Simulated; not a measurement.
# C2H6F2OSi: one molecule under many settings, part 2 of 2

Gaussian basis; the settings change from run to run. The steps go on from the part before.

**7. wB97X-V/def2-mTZVPP**

Options: charge +1, multiplicity 2, restricted open-shell orbitals, density fitting with cc-pVTZ-jkfit, the search for lower states set to off.

The input, in.yaml:

```yaml
crystal:
  periodic: [false, false, false]
  atoms:
    - {symbol: C, position_ang: [0.108366, -0.105173, 1.764243]}
    - {symbol: Si, position_ang: [1.013201, -0.266208, 0.166952]}
    - {symbol: F, position_ang: [0.967857, -1.799137, -0.291219]}
    - {symbol: O, position_ang: [0.358477, 0.635630, -1.045099]}
    - {symbol: C, position_ang: [-0.830973, 0.412809, -1.690821]}
    - {symbol: F, position_ang: [-1.888340, 0.541277, -0.814434]}
    - {symbol: H, position_ang: [0.590525, -0.701737, 2.542526]}
    - {symbol: H, position_ang: [-0.925471, -0.439826, 1.656260]}
    - {symbol: H, position_ang: [0.095391, 0.938058, 2.088891]}
    - {symbol: H, position_ang: [2.426670, 0.156151, 0.229959]}
    - {symbol: H, position_ang: [-0.954217, 1.171720, -2.466347]}
    - {symbol: H, position_ang: [-0.884483, -0.598862, -2.106910]}
basis:
  gaussian: {orbitals: def2-mTZVPP, fitting: {mean_field: cc-pVTZ-jkfit}}
total_charge: 1
magnetization: {spin_polarized: false, initial_magnetization: 1}
hamiltonian: {xc: {name: wB97X-V}}
scf: {lower_state_search: off}
output: {forces: true}
```

Launch:

```console
$ dft run in.yaml --threads 4 --pin off --events-out ev --progress --plain --max-ram 10444MiB
```

Standard output, cut to the lines that bear on the results:

```text
Functional definition: wB97X-V
  name "wB97X-V"
  cite "Mardirossian & Head-Gordon, Phys. Chem. Chem. Phys. 16, 9904 (2014) doi:10.1039/C3CP54374A"
  cite "Becke, J. Chem. Phys. 107, 8554 (1997) doi:10.1063/1.475007"
  cite "Vydrov & Van Voorhis, J. Chem. Phys. 133, 244103 (2010) doi:10.1063/1.3521275"
[...]
      + integral(e_c_pw_opposite_spin*poly(b97_u_opposite, cos0, cos1)) + vv10(b, c)
[...]
696 factors; integrals over basis functions are off by at most 2.4e-1 eV
696 factors; integrals over basis functions are off by at most 1.1e-6 eV
[...]
mean field -17521.76258755 eV, -643.9128984150 hartree, gradient 1.6e-6 eV, S^2 0.750000; 0 other end points of the search recorded, 0 dependent functions left out
[...]
reference -17521.76258588 eV, -643.9128983538 hartree; 29, 28 occupied and 138, 139 virtual orbitals, 696 factors
Total energy: -17521.76258588 eV, -643.9128983538 hartree
[...]
Atom 4 at    -0.830973     0.412809    -1.690821 Å, force    -2.102471    -0.425344    -2.001497 eV/Å
Atom 5 at    -1.888340     0.541277    -0.814434 Å, force     0.645692     0.060261     0.324030 eV/Å
Atom 6 at     0.590525    -0.701737     2.542526 Å, force     0.650024    -0.319571    -0.364511 eV/Å
Atom 7 at    -0.925471    -0.439826     1.656260 Å, force    -0.108739    -0.204206    -0.801551 eV/Å
Atom 8 at     0.095391     0.938058     2.088891 Å, force     0.223454     0.245027    -0.313586 eV/Å
Atom 9 at     2.426670     0.156151     0.229959 Å, force     0.337908     0.271687     0.369129 eV/Å
Atom 10 at    -0.954217     1.171720    -2.466347 Å, force     0.123271     0.038053     0.032099 eV/Å
Atom 11 at    -0.884483    -0.598862    -2.106910 Å, force     0.131134    -0.006879     0.048585 eV/Å
Dipole moment:     0.428917     0.216545     0.607600 e Å
Checks for a lower state left out: stability, starts, cluster_reference, orbital_swaps, neighbouring_geometries, increment
```

Wall time 7.5 s (4 threads of Arm Neoverse V2, shared host); peak memory 0.48 GiB.

Largest force 3.553 eV/Å.

**8. B97/x2c-TZVPPall**

Set apart from the defaults: density fitting with def2-universal-jkfit.

in.yaml, as its differences from that of step 7:

```diff
@@ -16,7 +16,4 @@
 basis:
-  gaussian: {orbitals: def2-mTZVPP, fitting: {mean_field: cc-pVTZ-jkfit}}
-total_charge: 1
-magnetization: {spin_polarized: false, initial_magnetization: 1}
-hamiltonian: {xc: {name: wB97X-V}}
-scf: {lower_state_search: off}
+  gaussian: {orbitals: x2c-TZVPPall, fitting: {mean_field: def2-universal-jkfit}}
+hamiltonian: {xc: {name: B97}}
 output: {forces: true}
```

Launched as before.

Standard output, cut to the lines that bear on the results:

```text
Functional definition: B97
  name "B97"
  cite "Becke, J. Chem. Phys. 107, 8554 (1997) doi:10.1063/1.475007"
[...]
      + integral(e_c_pw_opposite_spin*poly(b97_u_opposite, cos0, cos1, cos2))
617 factors; integrals over basis functions are off by at most 1.7e0 eV
[...]
mean field -17557.31753580 eV, -645.2195186633 hartree, gradient 5.7e-5 eV, S^2 0.000000; 0 other end points of the search recorded, 0 dependent functions left out
[...]
reference -17557.31756225 eV, -645.2195196355 hartree; 29, 29 occupied and 252, 252 virtual orbitals, 617 factors
Total energy: -17557.31756225 eV, -645.2195196355 hartree
Relativity: scalar
Atom 0 at     0.108366    -0.105173     1.764243 Å, force    -0.041042     0.016257     0.119014 eV/Å
Atom 1 at     1.013201    -0.266208     0.166952 Å, force     0.210805     0.113419     0.057362 eV/Å
Atom 2 at     0.967857    -1.799137    -0.291219 Å, force     0.014602    -0.269389    -0.065565 eV/Å
Atom 3 at     0.358477     0.635630    -1.045099 Å, force     0.199123     0.161635    -0.015847 eV/Å
Atom 4 at    -0.830973     0.412809    -1.690821 Å, force    -0.007579    -0.054995    -0.319934 eV/Å
Atom 5 at    -1.888340     0.541277    -0.814434 Å, force    -0.302570     0.037803     0.186509 eV/Å
Atom 6 at     0.590525    -0.701737     2.542526 Å, force    -0.000495    -0.007103     0.032260 eV/Å
Atom 7 at    -0.925471    -0.439826     1.656260 Å, force    -0.019409    -0.006180     0.019460 eV/Å
Atom 8 at     0.095391     0.938058     2.088891 Å, force    -0.009081     0.018774     0.029033 eV/Å
Atom 9 at     2.426670     0.156151     0.229959 Å, force    -0.033389    -0.007120     0.004748 eV/Å
Atom 10 at    -0.954217     1.171720    -2.466347 Å, force    -0.003800     0.005723    -0.023062 eV/Å
Atom 11 at    -0.884483    -0.598862    -2.106910 Å, force    -0.007165    -0.008823    -0.023977 eV/Å
Dipole moment:     0.036638     0.095583     0.027282 e Å
```

Run time: 5.5 s. Hardware: 4 threads of Arm Neoverse V2, shared host; peak memory 0.51 GiB.

Largest force 0.357 eV/Å, dipole 0.51 D.

**9. B2GP-PLYP/ANO-RCC-VTZP**

Options: multiplicity 3, atoms shaken by 0.15 Å, high accuracy.

The input, in.yaml:

```yaml
crystal:
  periodic: [false, false, false]
  atoms:
    - {symbol: C, position_ang: [0.018862, -0.269651, 1.841464]}
    - {symbol: Si, position_ang: [1.097976, -0.183500, 0.301820]}
    - {symbol: F, position_ang: [0.838707, -1.833461, -0.479938]}
    - {symbol: O, position_ang: [0.138690, 0.926983, -1.118074]}
    - {symbol: C, position_ang: [-0.815173, 0.341726, -1.570700]}
    - {symbol: F, position_ang: [-1.941004, 0.733470, -0.837279]}
    - {symbol: H, position_ang: [0.492150, -0.604591, 2.719631]}
    - {symbol: H, position_ang: [-0.646587, -0.341939, 1.744972]}
    - {symbol: H, position_ang: [0.024839, 0.790806, 1.984832]}
    - {symbol: H, position_ang: [2.383757, 0.149063, 0.069179]}
    - {symbol: H, position_ang: [-0.947605, 1.329989, -2.394345]}
    - {symbol: H, position_ang: [-0.868145, -0.517372, -2.199169]}
basis:
  gaussian: {orbitals: ANO-RCC-VTZP}
magnetization: {spin_polarized: true, initial_magnetization: 2}
hamiltonian: {xc: {name: B2GP-PLYP}}
accuracy: high
output: {forces: true}
```

The command is unchanged.

Standard output, cut to the lines that bear on the results:

```text
Functional definition: B2GP-PLYP
  name "B2GP-PLYP"
  cite "Karton, Tarnopolsky, Lamère, Schatz & Martin, J. Phys. Chem. A 112, 12868 (2008) doi:10.1021/jp801805p"
  cite "Becke, Phys. Rev. A 38, 3098 (1988) doi:10.1103/PhysRevA.38.3098"
  cite "Lee, Yang & Parr, Phys. Rev. B 37, 785 (1988) doi:10.1103/PhysRevB.37.785"
[...]
5189 factors; integrals over basis functions are off by at most 3.4e-9 eV
[...]
mean field -17519.37552853 eV, -643.8251756141 hartree, gradient 9.2e-8 eV, S^2 2.026789; 4 other end points of the search recorded, 0 dependent functions left out
10 core orbitals not correlated: weight in the atoms' cores, before any rotation towards them, 1.000 or more for the frozen orbitals, at most 0.000 for the correlated occupied ones
reference -17519.37555283 eV, -643.8251765073 hartree; 20, 18 occupied and 238, 240 virtual orbitals, 5189 factors
[...]
Atom 2 at     0.838707    -1.833461    -0.479938 Å, force     0.120075     3.344471     0.661959 eV/Å
Atom 3 at     0.138690     0.926983    -1.118074 Å, force     2.824189     0.027706    -0.899541 eV/Å
Atom 4 at    -0.815173     0.341726    -1.570700 Å, force    -3.546573     3.838531    -0.669725 eV/Å
Atom 5 at    -1.941004     0.733470    -0.837279 Å, force    -0.699791    -1.854189    -0.594652 eV/Å
Atom 6 at     0.492150    -0.604591     2.719631 Å, force     0.020219    -1.188044     0.833350 eV/Å
Atom 7 at    -0.646587    -0.341939     1.744972 Å, force   -52.994143    -7.638273    -7.744298 eV/Å
Atom 8 at     0.024839     0.790806     1.984832 Å, force     0.332548     1.018937     0.473661 eV/Å
Atom 9 at     2.383757     0.149063     0.069179 Å, force     3.045870     0.130921     0.045926 eV/Å
Atom 10 at    -0.947605     1.329989    -2.394345 Å, force    -0.485092    -0.478892    -0.884599 eV/Å
Atom 11 at    -0.868145    -0.517372    -2.199169 Å, force    -0.231648    -1.067418     0.106686 eV/Å
Dipole moment:    -0.398538     0.448083    -0.507446 e Å
```

Run time: 6.3 min. Hardware: 4 threads of Arm Neoverse V2, shared host; peak memory 3.6 GiB.

Largest force 54.242 eV/Å, dipole 3.77 D, ⟨S²⟩ 2.027.

**10. RPA/STO-3G**

Options: multiplicity 3, density fitting with cc-pVTZ-jkfit.

The input, in.yaml:

```yaml
crystal:
  periodic: [false, false, false]
  atoms:
    - {symbol: C, position_ang: [0.108366, -0.105173, 1.764243]}
    - {symbol: Si, position_ang: [1.013201, -0.266208, 0.166952]}
    - {symbol: F, position_ang: [0.967857, -1.799137, -0.291219]}
    - {symbol: O, position_ang: [0.358477, 0.635630, -1.045099]}
    - {symbol: C, position_ang: [-0.830973, 0.412809, -1.690821]}
    - {symbol: F, position_ang: [-1.888340, 0.541277, -0.814434]}
    - {symbol: H, position_ang: [0.590525, -0.701737, 2.542526]}
    - {symbol: H, position_ang: [-0.925471, -0.439826, 1.656260]}
    - {symbol: H, position_ang: [0.095391, 0.938058, 2.088891]}
    - {symbol: H, position_ang: [2.426670, 0.156151, 0.229959]}
    - {symbol: H, position_ang: [-0.954217, 1.171720, -2.466347]}
    - {symbol: H, position_ang: [-0.884483, -0.598862, -2.106910]}
basis:
  gaussian: {orbitals: STO-3G, fitting: {mean_field: cc-pVTZ-jkfit}}
magnetization: {spin_polarized: true, initial_magnetization: 2}
hamiltonian: {xc: {name: PBE0}}
correlation: {method: rpa}
```

Same command.

Standard output, cut to the lines that bear on the results:

```text
Functional definition: PBE0
  name "PBE0"
  cite "Adamo & Barone, J. Chem. Phys. 110, 6158 (1999) doi:10.1063/1.478522"
  cite "Perdew, Burke & Ernzerhof, Phys. Rev. Lett. 77, 3865 (1996) doi:10.1103/PhysRevLett.77.3865"
  parent pbe
[...]
696 factors; integrals over basis functions are off by at most 8.4e-4 eV
[...]
mean field -17285.59868101 eV, -635.2340349277 hartree, gradient 8.6e-6 eV, S^2 2.002509; 6 other end points of the search recorded, 0 dependent functions left out
10 core orbitals not correlated: weight in the atoms' cores, before any rotation towards them, 0.999 or more for the frozen orbitals, at most 0.000 for the correlated occupied ones
reference -17238.21303533 eV, -633.4926445679 hartree; 20, 18 occupied and 10, 12 virtual orbitals, 696 factors
Total energy: -17248.77099765 eV, -633.8806425266 hartree
```

Wall time 2.9 s (4 threads of Arm Neoverse V2, shared host).

⟨S²⟩ 2.003.

**11. The runs in one table**

```csv
level,charge,multiplicity,geometry,functions,energy (eV),time
wPBEh/def2-SVP,0,1,scaled,118,-17507.981,1 s
revPBE/def2-TZVPP,0,1,relaxed,281,-17533.699,12 s
PBE0-DH/def2-TZVP,0,1,scaled,228,-17523.265,6 s
SPW92/def2-mTZVP,-1,2,"shaken, point charge",140,-17429.520,1.6 s
B97/cc-pVTZ,0,1,shaken,268,-17513.101,13 s
wB97X-V/def2-mTZVPP,1,2,relaxed,167,-17521.763,7.5 s
B97/x2c-TZVPPall,0,1,relaxed,281,-17557.318,5.5 s
B2GP-PLYP/ANO-RCC-VTZP,0,3,shaken,268,-17532.969,6.3 min
RPA/STO-3G,0,3,relaxed,40,-17248.771,2.9 s
```

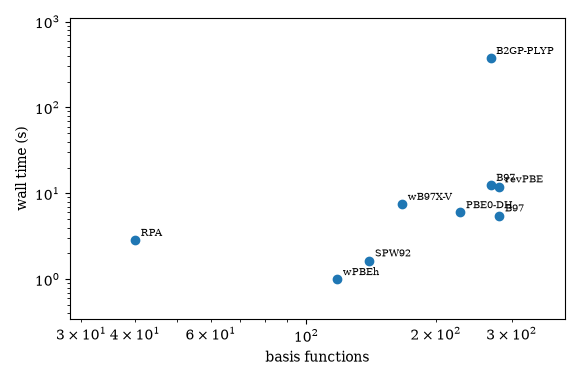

Wall time against the number of basis functions (shared host).

**12. What came out**

What follows sums up all 2 parts.

| quantity | value |
| --- | --- |
| runs | 9 |
| quickest | wPBEh/def2-SVP, 1 s |
| slowest | B2GP-PLYP/ANO-RCC-VTZP, 6.3 min |
| spread of total energies, same state and geometry | 23.6 eV |

Run time spans a factor of 375, from wPBEh/def2-SVP to B2GP-PLYP/ANO-RCC-VTZP. The jobs differ in tasks and options as well as level. Total energies at one charge and spin differ by 24 eV between levels, so only differences within one level mean anything. Some of these runs are scalar-relativistic and others not, which shifts the totals of all-electron atoms past neon by several eV an atom and more; core potentials, where a basis has them, take the core out of the total altogether. At the PBE0-D4/def2-TZVP geometry and in the same state, the sound runs without point charges leave forces up to 0.36 eV/Å (B97/x2c-TZVPPall), against 73.4 eV/Å where the atoms were moved.
